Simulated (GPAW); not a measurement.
## AlN: accuracy against cost in an optics calculation

Aim: the k-mesh of the sum at mesh points that the static response and the spectrum of AlN need.

Method: DFT, PBE, plane-wave PAW (GPAW data sets), scalar-relativistic, RPA, optical limit, in GPAW 26.7.0.

## Step 1: Set-up

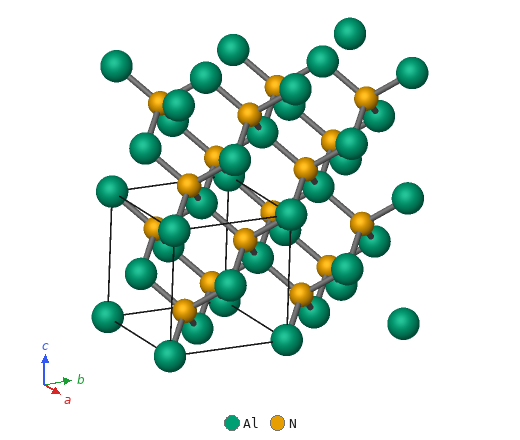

Start, viewed slightly off an axis; aluminium teal, nitrogen orange. 1×2×2 cells are drawn. This picture shows the conventional cell, with its axes. Bonds to atoms that aren't drawn are left out. Some periodic images of atoms are drawn too.

As a file:

```xyz
2
Lattice="0.0000 2.1840 2.1840 2.1840 0.0000 2.1840 2.1840 2.1840 0.0000" Properties=species:S:1:pos:R:3 pbc="T T T"
Al    0.0000    0.0000    0.0000
N     1.0920    1.0920    1.0920
```

## Step 2: Bands on a coarser mesh, 6×6×6

The response needs many more empty bands than the density does.

File nscf.py:

```python
from ase.dft.bandgap import bandgap
from gpaw import GPAW, FermiDirac

calc = GPAW('gs.gpw').fixed_density(kpts={'size': (6, 6, 6), 'gamma': True}, nbands=25, convergence={'bands': 19},
                                    occupations=FermiDirac(0.001), txt='nscf.txt')
print('gap (eV)', bandgap(calc, output=None)[0])
print('direct gap (eV)', bandgap(calc, direct=True, output=None)[0])
print('top band over the Fermi level (eV)', min(calc.get_eigenvalues(kpt=k)[18] for k in range(len(calc.get_ibz_k_points()))) - calc.get_fermi_level())
calc.write('full.gpw', mode='all')
```

The run is started by

```bash
$ OMP_NUM_THREADS=1 python nscf.py
```

Numbers of over 12 decimals in the logs are rounded to 6 here.

The log of the run:

```text
Diagonalizing LCAO Hamiltonian
Converting LCAO to pw mode
convergence criteria:
- Maximum integral of absolute [eigenst]ate change: 4e-08 eV^2 / valence electron
maximum number of iterations: 150

SCF iterations
|iter     |      energy | eigst |  dens |
|iter:   1||             | +3.22 |       |
|iter:   2||             | +1.51 |       |
|iter:   3||             | -1.01 |       |
|iter:   4||             | -2.78 |       |
|iter:   5||             | -4.88 |       |
|iter:   6||             | -6.50 |       |
|iter:   7||             | -7.50c|       |
SCF steps: 7
  __  _  _
 | _ |_)|_||  |
 |__||  | ||/\| - 26.7.0

Versions:
  Python: 3.12.14
  ASE:    3.29.0
  Numpy:  2.5.5
  Scipy:  1.18.1
  Libxc:  7.0.0

Input parameters:
  mode=PW(ecut=550.0),
  convergence={'bands': 19},
  gpts=array([18, 18, 18]),
  kpts=MonkhorstPack(size=(6, 6, 6), gamma=True),
  maxiter=150,
  nbands=25,
  occupations=Occupations(name='fermi-dirac', width=0.001, fixmagmom=False),
  parallel={},
  xc=XC(name='PBE')

--- standard output ---
gap (eV) 3.288205
direct gap (eV) 4.150306
top band over the Fermi level (eV) 35.613035
```

Elapsed: 4.2 s, on 1 thread of Arm Neoverse V2, shared host; peak memory 0.13 GiB.

## Step 3: Spectrum

The spectrum is a sum over the zone, so the mesh is the first thing to converge.

File df.py:

```python
from gpaw.response.df import DielectricFunction

df = DielectricFunction('full.gpw', frequencies={'type': 'nonlinear', 'domega0': 0.03, 'omega2': 8},
                        ecut=70,
                        eta=0.12,
                        nbands=19,
                        txt='df.txt')
for direction in ['x']:
    df.get_dielectric_function(xc='RPA', direction=direction, filename=f'df_{direction}.csv')
```

The run is started by

```bash
$ OMP_NUM_THREADS=1 python df.py
```

The log of the run:

```text
Using integrator: PointIntegrator
NonLinearFrequencyDescriptor(from 0.000 to 60.499 eV, 489 points)
Nonperiodic BCs:  [False False False]
Using integrator: PointIntegrator
NonLinearFrequencyDescriptor(from 0.000 to 60.499 eV, 489 points)
Nonperiodic BCs:  [False False False]

Calculating chi0 body with:
    Ground state adapter containing:
    Number of spins: 1
    Number of kpoints: 216
    Number of irreducible kpoints: 16
    Number of completely occupied states: 4
    Number of partially occupied states: 4

    Linear response parametrization:
    q_c: [0.0, 0.0, 0.0]
[...]
Calculating chi0 optical extensions with:
    Ground state adapter containing:
    Number of spins: 1
    Number of kpoints: 216
    Number of irreducible kpoints: 16
    Number of completely occupied states: 4
    Number of partially occupied states: 4

    Linear response parametrization:
    Number of frequency points: 489
    Planewave cutoff: 70.0
    Number of bands: 19
    Number of planewaves: 27
    Broadening (eta): 0.12
Integrating chi0 head and wings.

Symmetries of q_c:
    Direct symmetries (Uq -> q): 24
    Indirect symmetries (TUq -> q): 24
In total 48 allowed symmetries.

16 groups of equivalent kpoints. 92.592593% reduction.

Integral kind: spectral function wings
```

Elapsed: 1.8 s, on 1 thread; peak memory 0.2 GiB.

The Im ε, E ∥ x has structure finer than the step of the table below, so its rows give means over 1 eV, whole bins alone (the curve runs from 0 to 14.0 eV). Peaks (eV: height): 6.2: 9.95, 7.5: 9.67, 8.0: 9.04, 9.3: 7.26, 11.2: 5.78, 11.7: 6.1, 12.2: 6.86.

Sum at mesh points, not converged in k; values under the direct gap are tails of Lorentzian lines. Table of Im ε, E ∥ x by photon energy; means over each step:

| photon energy (eV) | Im ε, E ∥ x |
| --- | --- |
| 1 | 0.0144 |
| 2 | 0.0344 |
| 3 | 0.0817 |
| 4 | 0.741 |
| 5 | 1.17 |
| 6 | 5.28 |
| 7 | 4.83 |
| 8 | 6.38 |
| 9 | 3.61 |
| 10 | 3.07 |
| 11 | 4.21 |
| 12 | 4.75 |
| 13 | 3.93 |

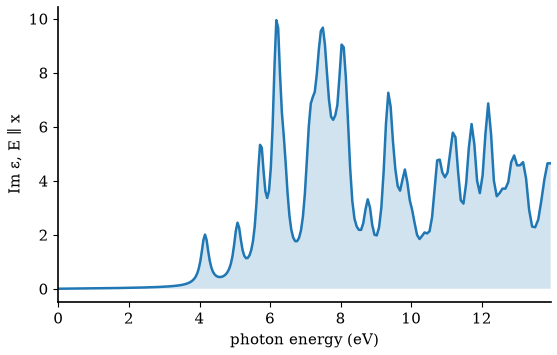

Im ε, E ∥ x against photon energy.

## Step 4: K-mesh of the sum at mesh points

A plain sum over mesh points converges slowly, because sharp features of the joint density of states are sampled at few places.

df.py is that of step 3.

Each run of this series follows a band step on its own mesh, and only the first axis is run.

| k-mesh of the sum at mesh points | electronic dielectric constant ε∞, mean over x, y and z (by symmetry where fewer were run) | against the last (%) | curve against the last (%) | time | memory (GiB) |
| --- | --- | --- | --- | --- | --- |
| 6×6×6 | 4.47 | +2.47 | 29.7 | 6 s | 0.2 |
| 8×8×8 | 4.379 | +0.39 | 23.3 | 8.8 s | 0.2 |
| 10×10×10 | 4.365 | +0.06 | 10.8 | 13 s | 0.21 |
| 12×12×12 | 4.363 | +0.01 | 6.5 | 19 s | 0.21 |
| 13×13×13 | 4.362 | +0.00 | 6.4 | 21 s | 0.21 |
| 19×19×19 | 4.362 | -0.01 | 3.3 | 51 s | 0.22 |
| 22×22×22 | 4.362 | +0.00 | 0.0 | 73 s | 0.23 |

The curve's departure is the area between Im ε of a run and of the last, over the area under the last, as far as both reach. Times are for 1 thread of Arm Neoverse V2, shared host, the bands' step included.

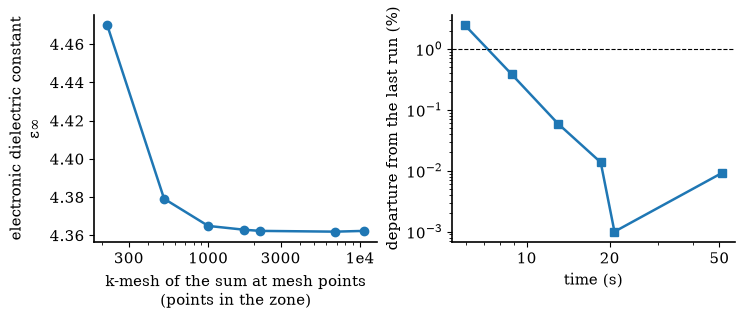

The result against the k-mesh of the sum at mesh points, and its departure from the last run against time; the dashed line marks 1 %.

The Im ε has structure finer than the step of the table below, so its rows give means over 1 eV, whole bins alone (the curve runs from 0 to 14.0 eV). Peaks (eV: height): 6×6×6 6.2: 9.95, 7.5: 9.67, 8.0: 9.04, 9.3: 7.26, 11.2: 5.78, 11.7: 6.1, 12.2: 6.86; 12×12×12 7.0: 6.94, 8.0: 7.33, 10.2: 5.00, 11.7: 4.93, 12.9: 4.82; 22×22×22 7.8: 7.32, 11.3: 4.74, 12.9: 4.81.

The runs together. Im ε against photon energy; means over each step:

| photon energy (eV) | 6×6×6 | 12×12×12 | 22×22×22 |
| --- | --- | --- | --- |
| 1 | 0.0144 | 0.0128 | 0.0128 |
| 2 | 0.0344 | 0.0298 | 0.0297 |
| 3 | 0.0817 | 0.0617 | 0.0612 |
| 4 | 0.741 | 0.256 | 0.280 |
| 5 | 1.17 | 1.48 | 1.46 |
| 6 | 5.28 | 3.52 | 3.56 |
| 7 | 4.83 | 5.98 | 5.97 |
| 8 | 6.38 | 6.45 | 6.42 |
| 9 | 3.61 | 3.18 | 3.13 |
| 10 | 3.07 | 4.08 | 4.05 |
| 11 | 4.21 | 4.01 | 4.20 |
| 12 | 4.75 | 4.17 | 4.07 |
| 13 | 3.93 | 4.38 | 4.36 |

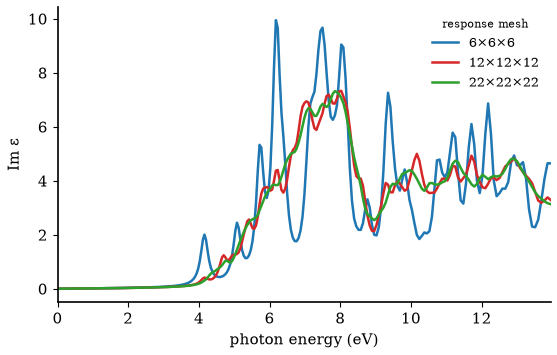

Im ε, plotted against photon energy.

From 8×8×8 on, the result stays within 1 % of the last run, at 12 % of its time. The whole curve is within 5 % from 19×19×19 on.

## Step 5: Results

- k-mesh of the sum at mesh points: 8×8×8 (4.379, 8.8 s)

What this shows: Settings that hold the static response within 1 %: k-mesh of the sum at mesh points: 8×8×8. The cheapest run is off by 2.5 %. For the whole curve within 5 %: k-mesh of the sum at mesh points: 19×19×19. The other settings weren't varied here. Convergence concerns the numerics only. Excitons and phonon-assisted transitions are missing; PBE gaps are as a rule too small, which pulls the onset down and ε∞ up. In the base run the sum runs over mesh points 0.42 Å⁻¹ apart with no interpolation, so peaks are partly noise of the mesh and static values carry its error.

[Machine, clock and banner lines and Python warnings are left out of the logs.]

[Logs are printed without paths, hosts, clocks, repeated set-up lines and the standing remarks that a program may print on its own settings, such as how far it seeks lower states.]

[Hosts, paths, dates, database ids (printed as entryN), source tags and the programs' standing remarks are cut or masked in the printed files.]
